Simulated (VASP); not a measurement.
# Which magnetic order does YCo4B take?, part 2 of 3

Wanted: the lowest of several collinear orders of YCo4B. The start is a cell from a database of measured crystal structures.

VASP 6.6.1, plane waves and PAW; the level of theory is named at each step.

Still holding for the runs below: The magnetic state follows from one typed start and may not be the lowest.

So far. Step 2 (Magnetic order, start order ferro): The largest moment at the end is 1.60 μB, and the moments of the cell sum to 7.37 μB.

**3. Magnetic order, start order antiferro**

This step: PBE, spin-polarised, from moments of both signs; plane waves and PAW (Y_sv, Co, B) (VASP 6.6.1).

The input, INCAR:

```
SYSTEM = YCo4B
PREC = Normal
ENCUT = 390
EDIFF = 1E-06
NELM = 150
ISMEAR = -1
SIGMA = 0.05
LREAL = .FALSE.
ALGO = Normal
GGA = PE
NBANDS = 76
ISPIN = 2
MAGMOM = 0 0 2 2 2 -2 -2 -2 -2 2 0 0
LASPH = .TRUE.
LMAXMIX = 4
LORBIT = 11
LWAVE = .FALSE.
LCHARG = .TRUE.
KPAR = 4
AMIX = 0.2
BMIX = 1E-04
AMIX_MAG = 0.8
BMIX_MAG = 1E-04
```

The input, POSCAR:

```
YCo4B
1.0
    5.0200000000      0.0000000000      0.0000000000
   -2.5100000000      4.3474475270      0.0000000000
    0.0000000000      0.0000000000      6.8930000000
Y Co B
2 8 2
Direct
    0.0000000000      0.0000000000      0.5000000000
    0.0000000000      0.0000000000      0.0000000000
    0.3333333333      0.6666666667      0.0000000000
    0.6666666667      0.3333333333      0.0000000000
    0.5000000000      0.0000000000      0.2830000000
    0.5000000000      0.5000000000      0.2830000000
    0.0000000000      0.5000000000      0.2830000000
    0.0000000000      0.5000000000      0.7170000000
    0.5000000000      0.5000000000      0.7170000000
    0.5000000000      0.0000000000      0.7170000000
    0.3333333333      0.6666666667      0.5000000000
    0.6666666667      0.3333333333      0.5000000000
```

The input, KPOINTS:

```
Automatic mesh
0
Gamma
10 10 8
0 0 0
```

The projector-augmented-wave data sets are Y_sv, Co and B (PBE family, release 64).

On the command line:

```sh
mpirun -np 4 vasp_std
```

Output:

```text
[... set-up lines as in an earlier step ...]
 entering main loop
       N       E                     dE             d eps       ncg     rms          rms(c)
DAV:   1     0.754387497094E+03    0.75439E+03   -0.34246E+04 47120   0.130E+03
DAV:   2    -0.150730913432E+02   -0.76946E+03   -0.72175E+03 47120   0.348E+02
DAV:   3    -0.953539733934E+02   -0.80281E+02   -0.71258E+02 52840   0.127E+02
DAV:   4    -0.101399075890E+03   -0.60451E+01   -0.59432E+01 76184   0.289E+01
DAV:   5    -0.101593203746E+03   -0.19413E+00   -0.19332E+00 68728   0.447E+00    0.739E+01
DAV:   6    -0.956759687963E+02    0.59172E+01   -0.70122E+01 61180   0.834E+01    0.422E+01
DAV:   7    -0.108589753932E+03   -0.12914E+02   -0.45643E+01 61068   0.114E+02    0.715E+01
DAV:   8    -0.882031492987E+02    0.20387E+02   -0.50505E+01 67776   0.509E+01    0.355E+01
DAV:   9    -0.918431742601E+02   -0.36400E+01   -0.15321E+01 68860   0.521E+01    0.465E+01
DAV:  10    -0.866616050345E+02    0.51816E+01   -0.14886E+01 69580   0.373E+01    0.257E+01
DAV:  11    -0.862487235847E+02    0.41288E+00   -0.28145E+00 65232   0.151E+01    0.173E+01
DAV:  12    -0.860369052377E+02    0.21182E+00   -0.92897E-01 69400   0.110E+01    0.806E+00
DAV:  13    -0.861187990442E+02   -0.81894E-01   -0.75696E-01 72292   0.647E+00    0.908E+00
DAV:  14    -0.862068513207E+02   -0.88052E-01   -0.18965E-01 59320   0.516E+00    0.682E+00
DAV:  15    -0.861651375306E+02    0.41714E-01   -0.16814E-01 64620   0.530E+00    0.328E+00
DAV:  16    -0.861532407866E+02    0.11897E-01   -0.97800E-02 72960   0.280E+00    0.157E+00
DAV:  17    -0.861688735105E+02   -0.15633E-01   -0.50006E-02 59044   0.310E+00    0.130E+00
DAV:  18    -0.861713650606E+02   -0.24916E-02   -0.12016E-02 66240   0.112E+00    0.613E-01
DAV:  19    -0.861724442013E+02   -0.10791E-02   -0.24031E-03 61852   0.334E-01    0.538E-01
DAV:  20    -0.861732678327E+02   -0.82363E-03   -0.14364E-03 77816   0.491E-01    0.288E-01
DAV:  21    -0.861732648429E+02    0.29898E-05   -0.71716E-04 66272   0.201E-01    0.144E-01
DAV:  22    -0.861732678996E+02   -0.30567E-05   -0.26829E-04 68928   0.180E-01    0.849E-02
DAV:  23    -0.861732706854E+02   -0.27859E-05   -0.10694E-04 59128   0.731E-02    0.562E-02
DAV:  24    -0.861732774790E+02   -0.67936E-05   -0.31082E-05 62232   0.715E-02    0.253E-02
DAV:  25    -0.861732783184E+02   -0.83941E-06   -0.79279E-06 56344   0.281E-02
   1 F= -.86173278E+02 E0= -.86108091E+02  d E =-.130375E+00  mag=    -7.3728
```

Run time: 12 min. Hardware: 4 MPI ranks of Intel Xeon Platinum 8488C (Sapphire Rapids), shared host; peak memory 5.5 GiB.

OUTCAR, selected parts (step 3):

```text
The static configuration has the point symmetry D_6h.

 Found    155 irreducible k-points:

   k-points           NKPTS =    155   k-points in BZ     NKDIM =    155   number of bands    NBANDS=     76

   NELECT =     100.0000    total number of electrons

 E-fermi :   7.8325

 spin component 1
 k-point     1 :       0.0000    0.0000    0.0000
  band No.  band energies     occupation
    ...
     44       7.6938      0.94120
     45       7.6938      0.94119
     46       7.7906      0.69784
     47       7.7907      0.69740
     48       7.7924      0.69049
     49       7.9803      0.04947
     50       7.9803      0.04941
     51       8.5841      0.00000
     52       8.5843      0.00000
     53       8.7304      0.00000
    ...

 k-point     2 :       0.1000   -0.0000    0.0000
  band No.  band energies     occupation
    ...
     42       7.5299      0.99765
     43       7.5856      0.99287
     44       7.6650      0.96609
     45       7.7075      0.92404
     46       7.7732      0.76608
     47       7.8836      0.26466
     48       7.9339      0.11622
     49       7.9882      0.04248
     50       8.1389      0.00218
     51       8.5653      0.00000
    ...

 k-point     3 :       0.0000    0.1000    0.0000
  band No.  band energies     occupation
    ...
     42       7.5299      0.99765
     43       7.5856      0.99288
     44       7.6649      0.96613
     45       7.7075      0.92407
     46       7.7731      0.76618
     47       7.8835      0.26506
     48       7.9340      0.11601
     49       7.9882      0.04252
     50       8.1389      0.00217
     51       8.5655      0.00000
    ...

 k-point     4 :       0.2000   -0.0000    0.0000
  band No.  band energies     occupation
    ...
     42       7.4124      0.99978
     43       7.5582      0.99587
     44       7.6182      0.98642
     45       7.7284      0.88906
     46       7.7498      0.83943
     47       7.9377      0.10860
     48       7.9790      0.05066
     49       7.9801      0.04963
     50       8.2052      0.00058
     51       8.5184      0.00000
    ...

  Total       -3.1563360     -3.1590873     -4.0184267      0.0000000      0.0000000      0.0000000
  in kB      -33.6161112    -33.6454133    -42.7976859      0.0000000      0.0000000      0.0000000
  external PRESSURE =     -36.6864035 kB  Pullay stress =       0.0000000 kB

 POSITION                                       TOTAL-FORCE (eV/Angst)
 -----------------------------------------------------------------------------------
      0.00000      0.00000      3.44650        -0.000000     -0.000000     -0.000000
      0.00000      0.00000      0.00000        -0.000000     -0.000000     -0.000000
     -0.00000      2.89830      0.00000        -0.000000      0.000124     -0.000000
      2.51000      1.44915      0.00000         0.000000     -0.000124     -0.000000
      2.51000      0.00000      1.95072         0.000000     -0.000000      0.391848
      1.25500      2.17372      1.95072        -0.000000     -0.000000      0.392042
     -1.25500      2.17372      1.95072         0.000000     -0.000000      0.392042
     -1.25500      2.17372      4.94228         0.000000     -0.000000     -0.392042
      1.25500      2.17372      4.94228        -0.000000     -0.000000     -0.392042
      2.51000      0.00000      4.94228        -0.000000     -0.000000     -0.391848
     -0.00000      2.89830      3.44650        -0.000000     -0.000046     -0.000000
      2.51000      1.44915      3.44650         0.000000      0.000046     -0.000000
 -----------------------------------------------------------------------------------
    total drift:                                0.000000      0.000000      0.000000

  FREE ENERGIE OF THE ION-ELECTRON SYSTEM (eV)
  ---------------------------------------------------
  free  energy   TOTEN  =       -86.1732783184 eV

  energy  without entropy=      -86.0429032032  energy(sigma->0) =      -86.10809076

 magnetization (x)
# of ion       s       p       d       f       tot
--------------------------------------------------
    1        0.006   0.056   0.145   0.004   0.211
    2        0.012   0.054   0.140   0.001   0.207
    3       -0.015   0.024  -1.608   0.000  -1.599
    4       -0.015   0.024  -1.608   0.000  -1.599
    5        0.003   0.021  -0.851   0.000  -0.827
    6        0.003   0.021  -0.850   0.000  -0.826
    7        0.003   0.021  -0.850   0.000  -0.826
    8        0.003   0.021  -0.850   0.000  -0.826
    9        0.003   0.021  -0.850   0.000  -0.826
   10        0.003   0.021  -0.851   0.000  -0.827
   11        0.009   0.039   0.000   0.000   0.048
   12        0.009   0.039   0.000   0.000   0.048
--------------------------------------------------
tot          0.023   0.363  -8.033   0.005  -7.642

[... 7 parts as in an earlier step ...]

[... 10 further parts left out ...]
```

This step gave:

```yaml
electronic_cycles: 25
moment_of_the_cell_from_the_last_line_of_the_log: -7.37 μB
```

Spin moment in the PAW sphere by atom:

```
atom  spin moment in the PAW sphere (μB)
  Y1                                0.21
  Y2                                0.21
 Co3                               -1.60
 Co4                               -1.60
 Co5                               -0.83
 Co6                               -0.83
 Co7                               -0.83
 Co8                               -0.83
 Co9                               -0.83
Co10                               -0.83
 B11                                0.05
 B12                                0.05
```

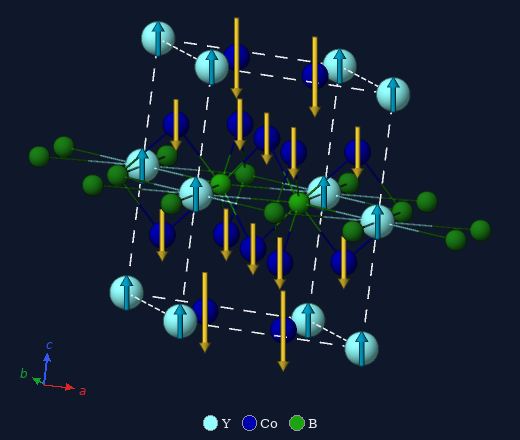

Spin moment in the PAW sphere as arrows, the longest 1.60 μB. Up and down stand for the sign. Arrows give size and sign along the axis of quantisation, drawn up and down the page. Each arrow also spans its atom, so small moments look longer than they are. The two directions have two colours. Some periodic images of atoms are drawn too.

Force by atom:

```
atom  x (eV/Å)  y (eV/Å)  z (eV/Å)   size
  Y1     0.000     0.000     0.000  0.000
  Y2     0.000     0.000     0.000  0.000
 Co3     0.000     0.000     0.000  0.000
 Co4     0.000     0.000     0.000  0.000
 Co5     0.000     0.000     0.392  0.392
 Co6     0.000     0.000     0.392  0.392
 Co7     0.000     0.000     0.392  0.392
 Co8     0.000     0.000    -0.392  0.392
 Co9     0.000     0.000    -0.392  0.392
Co10     0.000     0.000    -0.392  0.392
 B11     0.000     0.000     0.000  0.000
 B12     0.000     0.000     0.000  0.000
```

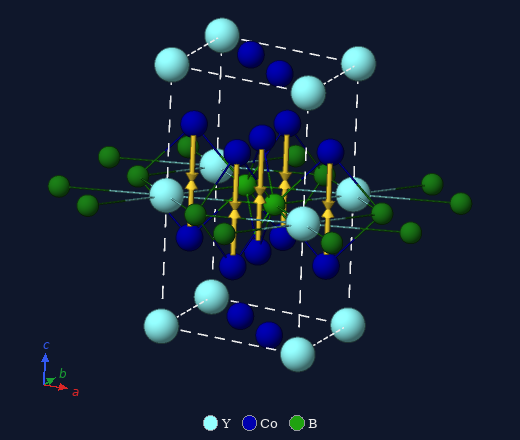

Force as arrows, the longest 0.392 eV/Å. Some periodic images of atoms are drawn too.

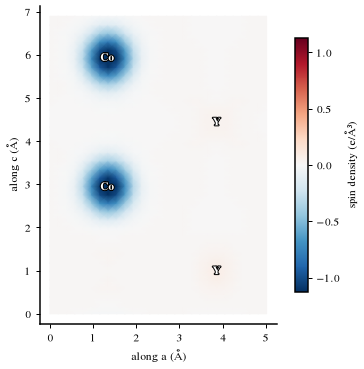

Spin density in the ac plane at fractional y = 0.000, with atoms of Y and Co within 0.2 Å of it. The map starts off the cell's origin, so that atoms lie inside it.

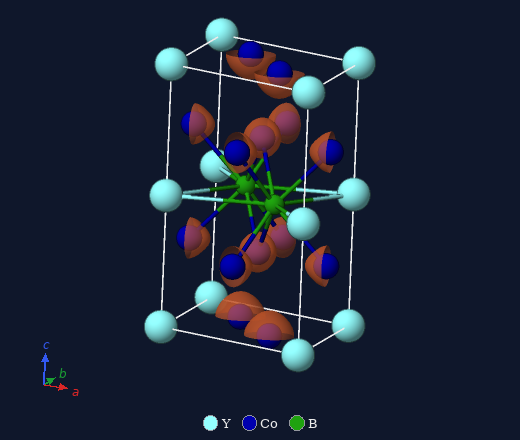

Surface of spin density = −0.49 e/Å³, which holds about 50 % of the integral of its size.

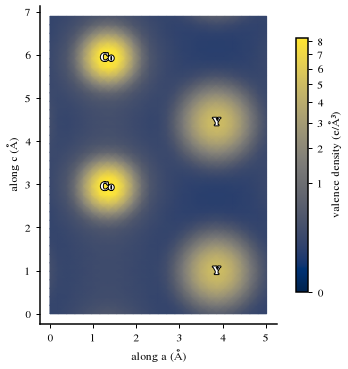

Valence density in the ac plane at fractional y = 0.000, with atoms of Y and Co within 0.2 Å of it. It is the smooth field of the valence electrons, not physical close to the nuclei. The map starts off the cell's origin, so that atoms lie inside it. The colour scale is stretched toward low values.

The largest moment at the end is 1.60 μB, and the moments of the cell sum to -7.37 μB.

**4. Magnetic order, start order antiferro**

Edit INCAR of step 3 so:

```diff
@@ -12,3 +12,3 @@
 ISPIN = 2
-MAGMOM = 0 0 2 2 2 -2 -2 -2 -2 2 0 0
+MAGMOM = 0 0 2 2 -2 2 -2 -2 -2 2 0 0
 LASPH = .TRUE.
@@ -17,3 +17,3 @@
 LWAVE = .FALSE.
-LCHARG = .TRUE.
+LCHARG = .FALSE.
 KPAR = 4
```

POSCAR is that of step 3.

KPOINTS is that of step 3.

On the command line:

```sh
mpirun -np 4 vasp_std
```

Output:

```text
[... set-up lines as in an earlier step ...]
 entering main loop
       N       E                     dE             d eps       ncg     rms          rms(c)
DAV:   1     0.754601042987E+03    0.75460E+03   -0.34240E+04 47120   0.130E+03
DAV:   2    -0.150437914985E+02   -0.76964E+03   -0.72193E+03 47120   0.349E+02
DAV:   3    -0.952660451122E+02   -0.80222E+02   -0.71252E+02 52960   0.127E+02
DAV:   4    -0.101312704782E+03   -0.60467E+01   -0.59445E+01 75100   0.289E+01
[...]
DAV:  27    -0.861732797264E+02    0.32329E-05   -0.16526E-05 62872   0.451E-02    0.367E-02
DAV:  28    -0.861732776419E+02    0.20845E-05   -0.75431E-06 54364   0.260E-02    0.259E-02
DAV:  29    -0.861732782395E+02   -0.59764E-06   -0.70010E-06 42676   0.362E-02
   1 F= -.86173278E+02 E0= -.86108116E+02  d E =-.130324E+00  mag=    -7.3727
```

The job ended after 13 min (4 MPI ranks; peak memory 5.5 GiB).

OUTCAR, selected parts (step 4):

```text
  Total       -3.1037896     -3.1059969     -3.9669244      0.0019115      0.0000000      0.0000000
  in kB      -33.0564728    -33.0799809    -42.2491677      0.0203586      0.0000000      0.0000000
  external PRESSURE =     -36.1285405 kB  Pullay stress =       0.0000000 kB

 POSITION                                       TOTAL-FORCE (eV/Angst)
 -----------------------------------------------------------------------------------
      0.00000      0.00000      3.44650         0.000000      0.000000      0.000000
      0.00000      0.00000      0.00000         0.000000      0.000000      0.000000
     -0.00000      2.89830      0.00000         0.000044      0.000026      0.000000
      2.51000      1.44915      0.00000        -0.000044     -0.000026      0.000000
      2.51000      0.00000      1.95072         0.000000      0.000000      0.392472
      1.25500      2.17372      1.95072        -0.000000      0.000000      0.392409
     -1.25500      2.17372      1.95072         0.000000      0.000000      0.392423
     -1.25500      2.17372      4.94228         0.000000      0.000000     -0.392423
      1.25500      2.17372      4.94228        -0.000000      0.000000     -0.392472
      2.51000      0.00000      4.94228         0.000000      0.000000     -0.392409
     -0.00000      2.89830      3.44650         0.000048      0.000028      0.000000
      2.51000      1.44915      3.44650        -0.000048     -0.000028      0.000000
 -----------------------------------------------------------------------------------
    total drift:                                0.000000      0.000000      0.000000

  FREE ENERGIE OF THE ION-ELECTRON SYSTEM (eV)
  ---------------------------------------------------
  free  energy   TOTEN  =       -86.1732782395 eV

  energy  without entropy=      -86.0429542423  energy(sigma->0) =      -86.10811624

 magnetization (x)
# of ion       s       p       d       f       tot
--------------------------------------------------
    1        0.006   0.056   0.145   0.004   0.211
    2        0.012   0.054   0.140   0.001   0.207
    3       -0.015   0.024  -1.609   0.000  -1.600
    4       -0.015   0.024  -1.609   0.000  -1.600
    5        0.003   0.021  -0.850   0.000  -0.826
    6        0.003   0.021  -0.850   0.000  -0.826
    7        0.003   0.021  -0.850   0.000  -0.826
    8        0.003   0.021  -0.850   0.000  -0.826
    9        0.003   0.021  -0.850   0.000  -0.826
   10        0.003   0.021  -0.850   0.000  -0.826
   11        0.009   0.039   0.000   0.000   0.048
   12        0.009   0.039   0.000   0.000   0.048
--------------------------------------------------
tot          0.023   0.363  -8.034   0.005  -7.643

[... 2 parts as in an earlier step ...]

[... 1 further part left out ...]
[key lines of the parts left out:]
E-fermi :   7.8325
```

The largest moment at the end is 1.60 μB, and the moments of the cell sum to -7.37 μB.

**5. Magnetic order, start order antiferro**

Edit INCAR of step 4 so:

```diff
@@ -12,3 +12,3 @@
 ISPIN = 2
-MAGMOM = 0 0 2 2 -2 2 -2 -2 -2 2 0 0
+MAGMOM = 0 0 2 -2 -2 2 -2 2 -2 2 0 0
 LASPH = .TRUE.
```

POSCAR is that of step 4.

KPOINTS is that of step 4.

On the command line:

```sh
mpirun -np 4 vasp_std
```

Output:

```text
[... set-up lines as in an earlier step ...]
 entering main loop
       N       E                     dE             d eps       ncg     rms          rms(c)
DAV:   1     0.754542164634E+03    0.75454E+03   -0.34277E+04 69008   0.130E+03
DAV:   2    -0.150349580239E+02   -0.76958E+03   -0.72196E+03 69012   0.349E+02
DAV:   3    -0.952350444150E+02   -0.80200E+02   -0.71281E+02 77564   0.127E+02
DAV:   4    -0.101264113932E+03   -0.60291E+01   -0.59273E+01110060   0.290E+01
[...]
DAV:  26    -0.858012114722E+02   -0.10888E-04   -0.11286E-04105268   0.109E-01    0.168E-02
DAV:  27    -0.858012130702E+02   -0.15980E-05   -0.22839E-05 98276   0.333E-02    0.110E-02
DAV:  28    -0.858012130179E+02    0.52225E-07   -0.30126E-06 43688   0.138E-02
   1 F= -.85801213E+02 E0= -.85736689E+02  d E =-.129049E+00  mag=    -0.0000
```

Wall time 18 min (4 MPI ranks); peak memory 7.8 GiB; 71 min of CPU time.

[end of part 2 of 3]

[Lines on the potential files, build, host, timing and source positions are cut from VASP's logs without a mark.]

[Logs are printed without paths, hosts, clocks, repeated set-up lines and the standing remarks that a program may print on its own settings, such as how far it seeks lower states.]

[Hosts, paths, dates, database ids (printed as entryN), source tags and the programs' standing remarks are cut or masked in the printed files.]

[Runs that stopped without an error message from VASP are left out.]

[In band tables of VASP the shares of atoms and orbitals are scaled to a sum of 1 inside the atoms' spheres.]
